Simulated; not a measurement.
**Band-structure calculation of KSrRe4**

System: KSrRe4 (6 atoms in the cell).
Method: DFT PBE, scalar-relativistic, plane waves, PAW, no spin polarisation.

The structure was made by a generator, so it may or may not be a known phase.

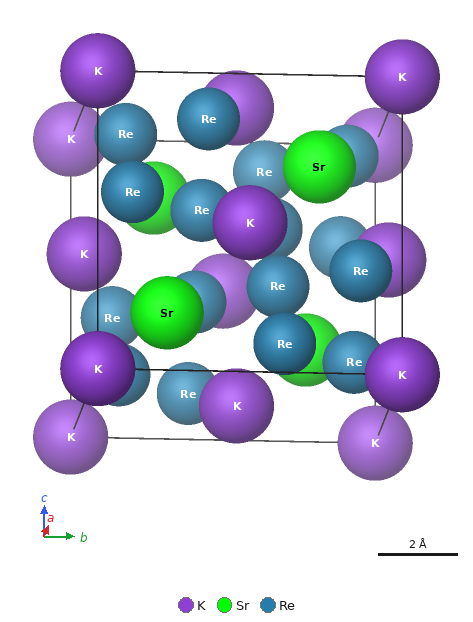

Figure 1. The structure (spheres-only view of the cell 4 times as large as that of the calculation, set on its symmetry axes, seen at an oblique angle). An atom can appear more than once, as a periodic image.

The input:
```yaml
crystal:
  lattice:
    - [0.0, 3.9011052962, 3.9011052962]
    - [3.9011052962, 0.0, 3.9011052962]
    - [3.9011052962, 3.9011052962, 0.0]
  atoms:
    - { symbol: K, position: [0.0, 0.0, 0.0] }
    - { symbol: Sr, position: [0.25, 0.25, 0.25] }
    - { symbol: Re, position: [0.6251471421, 0.6251471421, 0.6251471421] }
    - { symbol: Re, position: [0.6251471421, 0.6251471421, 0.1245585738] }
    - { symbol: Re, position: [0.6251471421, 0.1245585738, 0.6251471421] }
    - { symbol: Re, position: [0.1245585738, 0.6251471421, 0.6251471421] }
basis:
  ecutwfc: 420
kpoints:
  mp_grid: { grid: [8, 8, 8] }
  band_path:
    path:
      - [[0.0, 0.0, 0.0], [-0.5, -0.5, 0.0], [-0.375, -0.375, 0.25]]
      - [[-0.375, 0.0, 0.375], [0.0, 0.0, 0.0], [0.0, 0.0, 0.5], [-0.5, -0.25, 0.25], [-0.5, -0.5, 0.0]]
    npoints: 14
hamiltonian:
  xc: pbe
scf:
  occupations: { method: gaussian, width: 0.1 }
  n_extra_bands: 15
output:
  forces: true
  stress: true
  eigenvalues: true
  populations: true
  dos: { projected: true, de: 0.02, nscf_kmesh: { grid: [10, 10, 10] } }
  bader: true
  write_density: true
  write_potential: true
  elf: true
  volumetric_format: npy
```

Launch command:
```bash
dft run input.yaml --threads 1 --pin off --max-ram 2560MiB --backend cpu --events-out ev --progress --plain --runs-dir out
```

The program's output:
```
scf.n_extra_bands = 15 over 40 filled bands (N_el = 79.0): the run solves 55 bands
Engine: dft, x86_64-unknown-linux-gnu
Pseudopotentials: kind: paw
Pseudopotential: K, paw, valence charge 9, recommended cutoff 420 eV (normal), K.paw
Pseudopotential: Sr, paw, valence charge 10, recommended cutoff 420 eV (normal), Sr.paw
Pseudopotential: Re, paw, valence charge 15, recommended cutoff 420 eV (normal), Re.paw
Functional definition: PBE
  parameter kappa = 0.804
  parameter beta = 0.06672455060314922
  exchange = pbe_x(kappa = kappa, mu = beta*pi^2/3)
  correlation = pbe_c(beta = beta)
Crystal: 6 atoms, lattice volume = 118.739 Å³
Basis set: ecut = 420 eV, 2277 PW (Γ), exchange–correlation on 80×80×80 points (8 copies of the dense FFT grid, shifted against one another)
Bands: 55, of which v1, the nominal top of the filled ones, is band 40 counted from 1 (39 counted from 0)
Symmetry: 24 space group operations
Space group: F-43m (ITA 216), of the structure as read, at distance tolerance 4.9e-5 Å
k-points: 29 of 512 (time reversal used)
Non-local potential: K, projectors of the file, l = 0: 3, l = 1: 2, l = 2: 2
Non-local potential: Sr, projectors of the file, l = 0: 3, l = 1: 2, l = 2: 2
Non-local potential: Re, projectors of the file, l = 0: 3, l = 1: 2, l = 2: 2, l = 3: 1
PAW form: soft (Blöchl's): semilocal exchange-correlation on the pseudo side does not see the compensation charge
PAW one-centre angular grid: K, 110 points (default); XC on 64 Gauss nodes
PAW one-centre angular grid: Sr, 110 points (default); XC on 64 Gauss nodes
PAW one-centre angular grid: Re, 590 points (default); XC on 64 Gauss nodes
Initial density: superposition of atomic densities (neutral atoms: chi_scale 0, normalization atom), corrected by the library's trained network
Initial wavefunctions: pseudopotential atomic-orbital guess
Functional: x = pbe(κ = 0.804, μ = 0.2195149727645171), c = pbe(β = 0.06672455060314922)
SCF iter   1: F=—  HF=-48548.439917 eV  |F-HF|=—  |Δ(HF+E_count)|=         —  Δρ=4.70e-3  dr2=6.26e-2  ethr=1.77e-3  ⟨swp⟩=7.3  Hψ=6826  notcnv=0  defer=24
preconditioner: auto → Kerker (q_TF=auto, 2.549 Å⁻¹)  [metal: Δε(μ)=0.016 eV  Ē_g=9.186 eV  σ=0.100 eV  W_gap=0.09  n_scr=26 (ndim 8)  ℏωp=22.3 eV  f_vac=0.000  D(μ)=5.46/eV (n_scr^D=58)]
SCF iter   2: F=—  HF=-48548.443314 eV  |F-HF|=—  |Δ(HF+E_count)|=   3.40e-3  Δρ=2.11e-3  dr2=9.95e-3  ethr=7.92e-5  ⟨swp⟩=1.8  Hψ=2009  notcnv=0  defer=29
SCF iter   3: F=—  HF=-48548.441839 eV  |F-HF|=—  |Δ(HF+E_count)|=   1.48e-3  Δρ=8.44e-4  dr2=2.43e-3  ethr=1.26e-5  ⟨swp⟩=2.0  Hψ=1658  notcnv=0  defer=29
SCF iter   4: F=—  HF=-48548.441255 eV  |F-HF|=—  |Δ(HF+E_count)|=   5.84e-4  Δρ=2.66e-4  dr2=1.79e-4  ethr=3.08e-6  ⟨swp⟩=2.0  Hψ=1777  notcnv=0  defer=29
SCF iter   5: F=—  HF=-48548.441211 eV  |F-HF|=—  |Δ(HF+E_count)|=   4.41e-5  Δρ=5.69e-5  dr2=8.26e-6  ethr=2.27e-7  ⟨swp⟩=2.0  Hψ=1796  notcnv=0  defer=29
SCF iter   6: F=—  HF=-48548.441232 eV  |F-HF|=—  |Δ(HF+E_count)|=   2.14e-5  Δρ=1.16e-5  dr2=2.11e-7  ethr=1.05e-8  ⟨swp⟩=2.0  Hψ=1904  notcnv=0  defer=29
SCF iter   7: F=-48548.441232 eV  HF=-48548.441232 eV  |F-HF|=2.87e-9  |Δ(HF+E_count)|=   5.49e-8  Δρ=2.52e-6  dr2=4.04e-9  ethr=1.27e-10  ⟨swp⟩=15.3  Hψ=11409  notcnv=0
SCF 1 converged in 7 iterations: F = -48548.441232 eV  dr2 = 4.04e-9
  greatest PAW one-centre occupation: 1.000 electrons in one spin orbital (limit 2), on the Re atom at site 5 (counted from 0), in its partial waves of l = 0
```

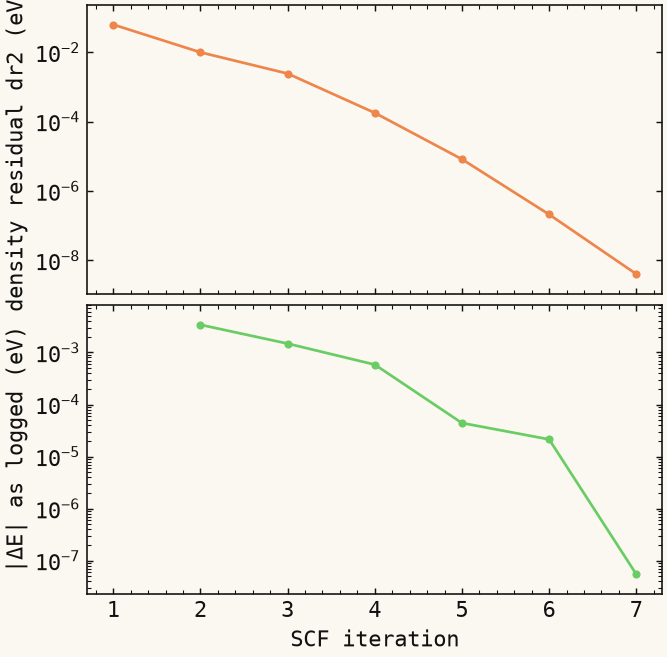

Figure 2. Convergence of the self-consistent field: density residual dr2 and size of the energy change against the SCF iteration. The residual falls at every step.

```
NSCF: frozen V_eff on 86 k-points
NSCF: frozen V_eff on 47 k-points
SCF converged after 7 iterations
Free energy (F): -48548.441232 eV
Harris-Foulkes:  -48548.441232 eV  (|F-HF|=2.87e-9)
Internal energy: -48548.414677 eV  (E = F + TS)
E sigma→0 (E₀):  -48548.427954 eV
Entropy (-TS):   -0.026555 eV (-4.426 meV/atom)
Fermi energy:    15.379200 eV
--- Per-component energies (eV) ---
  E_band       = -788.110654
  E_kinetic    = 2652.626889
  E_local      = -5673.514117  (includes V_loc(G=0)·N_el)
  E_nonlocal   = 421.038248
  E_hartree    = 1996.232506
  E_xc         = -1917.373221
  E_vxc        = -1534.411388  (∫ρ·V_xc dr)
  E_paw        = -38114.807427  (= ΣΔE_a)
  E_vpaw       = -646.314706  (= ΣTr[D̂ρ^β])
  E_aug_tail   = -0.000317  (compensation charges beyond the density's cutoff)
  E_ewald      = -7912.617238
  E_smearing   = -0.026555  (= −TS)
  E_closure    = 0.000000  (closes the sum)
  Σ components = -48548.441232   (vs F -48548.441232, Δ=0.00e0)
--- Forces (eV/Å), atoms counted from 1 ---
  atom   1  K     -0.00000000     0.00000000     0.00000000
  atom   2  Sr     0.00000000    -0.00000000     0.00000000
  atom   3  Re     0.00068793     0.00068793     0.00068793
  atom   4  Re    -0.00068793    -0.00068793     0.00068793
  atom   5  Re    -0.00068793     0.00068793    -0.00068793
  atom   6  Re     0.00068793    -0.00068793    -0.00068793
  max |Σ_I F_I| component: 7.88e-17 eV/Å
--- Stress (GPa, compression-positive) ---
        0.023896       0.000000       0.000000
       -0.000000       0.023896      -0.000000
        0.000000      -0.000000       0.023896
  P = ⅓ Tr σ = 0.0239 GPa (0.239 kbar)
--- Band table (eV; the first three rows and the last of 29) ---
  k-point 0: bands = ["-64.3257", "-64.2512", "-64.2512", "-64.2512", "-26.8718", "-26.3832", "-26.3832", "-26.3832", "-26.2300", "-26.2300", "-25.8937", "-25.8937", "-25.8937", "-25.8299", "-25.8299", "-25.8299", "-18.2676", "-13.6702", "-0.5388", "-0.5388", "-0.5388", "2.5848", "2.5848", "2.5848", "7.7964", "10.8621", "11.0338", "11.0338", "11.0338", "12.5956", "12.5956", "13.1245", "13.1245", "13.1245", "16.3458", "16.3458", "16.3458", "16.5408", "16.5408", "16.5408", "16.5751", "16.5751", "17.2066", "17.2066", "17.2251", "17.2312", "17.2312", "17.2312", "19.8088", "19.8088", "19.8088", "21.5830", "21.5830", "21.5830", "24.9387"]
  k-point 1: bands = ["-64.3237", "-64.2533", "-64.2512", "-64.2512", "-26.8490", "-26.3776", "-26.3728", "-26.3728", "-26.2246", "-26.2246", "-25.9063", "-25.9063", "-25.8937", "-25.8620", "-25.8342", "-25.8342", "-18.2671", "-13.6702", "-0.5422", "-0.5385", "-0.5385", "2.5743", "2.5872", "2.5872", "7.9653", "10.9887", "11.1069", "11.1307", "11.1307", "12.6556", "12.6556", "13.0297", "13.1649", "13.1649", "15.9401", "16.0198", "16.0198", "16.2058", "16.2058", "16.5185", "16.5991", "16.5991", "16.6354", "17.1429", "17.1429", "17.4005", "17.6734", "17.6734", "19.8086", "19.8618", "19.8618", "21.4136", "21.4136", "21.7611", "24.6888"]
  k-point 2: bands = ["-64.3180", "-64.2591", "-64.2512", "-64.2512", "-26.7899", "-26.3566", "-26.3485", "-26.3485", "-26.2041", "-26.2041", "-25.9507", "-25.9475", "-25.9475", "-25.8937", "-25.8403", "-25.8403", "-18.2657", "-13.6701", "-0.5528", "-0.5378", "-0.5378", "2.5574", "2.5927", "2.5927", "8.4154", "11.1834", "11.3765", "11.3765", "11.4702", "12.7977", "12.8336", "12.8336", "13.3183", "13.3183", "15.1267", "15.3927", "15.4309", "15.4309", "15.5862", "15.5862", "16.4657", "16.5669", "16.5669", "17.1083", "17.1083", "17.6286", "18.1721", "18.1721", "19.8082", "20.0127", "20.0127", "21.1076", "21.1076", "21.9642", "24.3831"]
  k-point 28: bands = ["-64.2891", "-64.2880", "-64.2512", "-64.2512", "-26.4975", "-26.4911", "-26.2451", "-26.2444", "-26.1312", "-26.1259", "-26.1096", "-26.1062", "-25.9647", "-25.9646", "-25.9118", "-25.9116", "-18.2627", "-13.6697", "-0.5750", "-0.5572", "-0.5228", "2.5639", "2.5869", "2.6130", "10.5483", "10.5802", "12.3068", "12.4018", "12.8754", "12.9053", "12.9115", "13.0441", "13.4246", "13.5480", "13.7402", "13.9445", "14.3022", "14.3286", "14.5994", "14.7979", "15.7509", "15.7771", "15.7969", "15.8112", "17.2205", "17.2660", "18.3103", "18.3775", "20.5449", "20.6726", "20.6891", "20.9341", "21.7090", "22.6667", "22.8262"]
--- Löwdin populations: 6 sites ---
  site symbol       q [e]
     0      K      8.5419
     1     Sr      8.5635
     2     Re     15.2124
     3     Re     15.2124
     4     Re     15.2124
     5     Re     15.2124
  spilling = 0.013226 (of n_electrons = 79.000000)
--- Bader charges: 6 sites ---
  site symbol  charge [e]  shift [e]
     0      K      0.5771     0.0000
     1     Sr      1.1867     0.0000
     2     Re     -0.4409     0.0000
     3     Re     -0.4409     0.0000
     4     Re     -0.4409     0.0000
     5     Re     -0.4409     0.0000
  estimated error of the sums over rays = 3.1e-4 e
```

File bader_charges.tsv:
```
# site	symbol	x_ang	y_ang	z_ang	partial_charge_e	electrons	volume_ang3	relative_density_drop	shared_charge_e	partial_wave_shift_e
# quadrature_error_electrons = 3.1e-4
0	K	0.0000	0.0000	0.0000	0.57711	18.42289	14.86	-	0.57711	0.00000
1	Sr	1.9506	1.9506	1.9506	1.18667	36.81333	16.41	-	1.18667	0.00000
2	Re	4.8775	4.8775	4.8775	-0.44094	75.44094	21.87	-	-0.44094	0.00000
3	Re	2.9247	2.9247	4.8775	-0.44095	75.44095	21.87	-	-0.44095	0.00000
4	Re	2.9247	4.8775	2.9247	-0.44094	75.44094	21.87	-	-0.44094	0.00000
5	Re	4.8775	2.9247	2.9247	-0.44095	75.44095	21.87	-	-0.44095	0.00000
```

File populations.tsv:
```
# site	symbol	l	j	q
# orbitals = lowdin
# n_electrons = 79.000000
# spilling = 0.013226
0	K	0_3S	-	1.981140
0	K	0_4S	-	0.586430
0	K	1_3P	-	5.974310
1	Sr	0_4S	-	1.941922
1	Sr	0_5S	-	0.643580
1	Sr	1_4P	-	5.977979
2	Re	0_5S	-	1.966206
2	Re	0_6S	-	1.143656
2	Re	1_5P	-	5.991377
2	Re	2_5D	-	6.111204
3	Re	0_5S	-	1.966206
3	Re	0_6S	-	1.143656
3	Re	1_5P	-	5.991377
3	Re	2_5D	-	6.111204
4	Re	0_5S	-	1.966206
4	Re	0_6S	-	1.143656
4	Re	1_5P	-	5.991377
4	Re	2_5D	-	6.111204
5	Re	0_5S	-	1.966206
5	Re	0_6S	-	1.143656
5	Re	1_5P	-	5.991377
5	Re	2_5D	-	6.111204
```

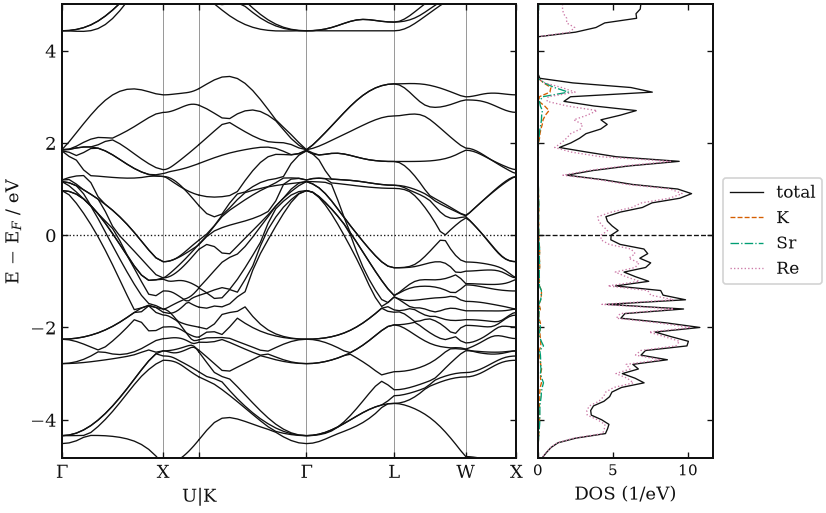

Figure 3. Band structure along Γ–X–U|K–Γ–L–W–X and density of states (projected on Löwdin-orthogonalised atomic shells), with energies from the Fermi level. Bands cross the Fermi level: a metal at this level of theory.

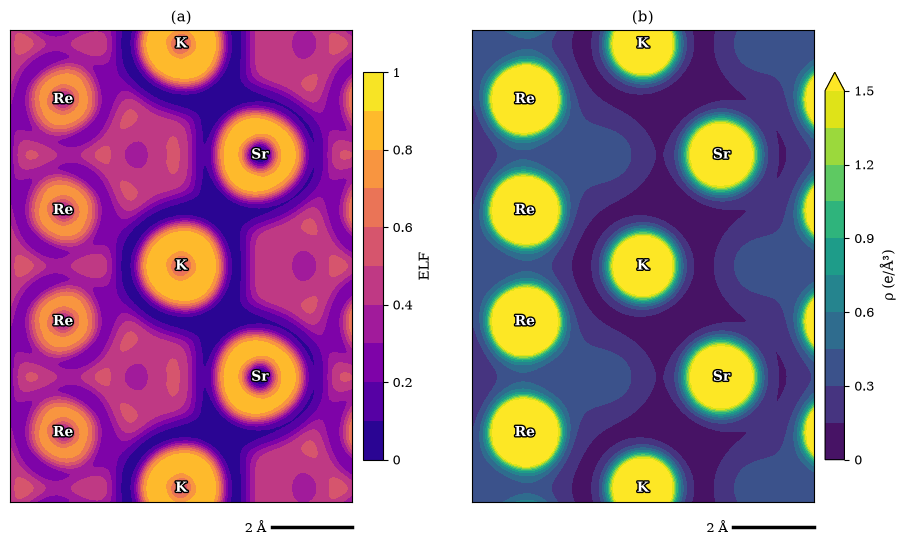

Figure 4. (a) ELF; (b) valence pseudo-density on the (110) plane of the conventional cell. Atoms in the plane: K, Sr and Re. Re–Re (2.76 Å): ρ is about 0.43 e/Å³ halfway; the ELF is about 0.35 at the midpoint; no localised pair between them. K–Re (3.23 Å): ρ is about 0.13 e/Å³ halfway, with its minimum of 0.12 e/Å³ about 1.5 Å from K; the ELF is about 0.15 at the midpoint; no shared electron pair. K–Sr (3.38 Å): ρ is about 0.05 e/Å³ halfway; the ELF is about 0 at the midpoint (no localised pair between them). Away from the nuclei the density in this plane falls to 0.05 e/Å³ at its lowest. 5. The strong features right at K, Sr and Re lie inside the PAW spheres (semicore, d or f shells) and say nothing about bonding. Core electrons are frozen (PAW), so the fields are smoothed inside the atomic spheres.

Key numbers:

- outcome: converged
- space group (tolerance 0.01 Å): F-43m (216)
- electrons treated: 79
- free energy: −48548.4412 eV
- Fermi energy: 15.379 eV
- gap on the k-point mesh: none (metallic)
- pressure: 0.02 GPa
- largest force (length of the vector): 0.001 eV/Å
- hardware: 1 thread of Intel Xeon @ 2.50GHz (Skylake/Cascade Lake), 12 GiB of memory available, shared host
- wall time: 1.9 min
- peak memory: 0.66 GiB

Notes:

Spin–orbit coupling is left out, which matters for Re.
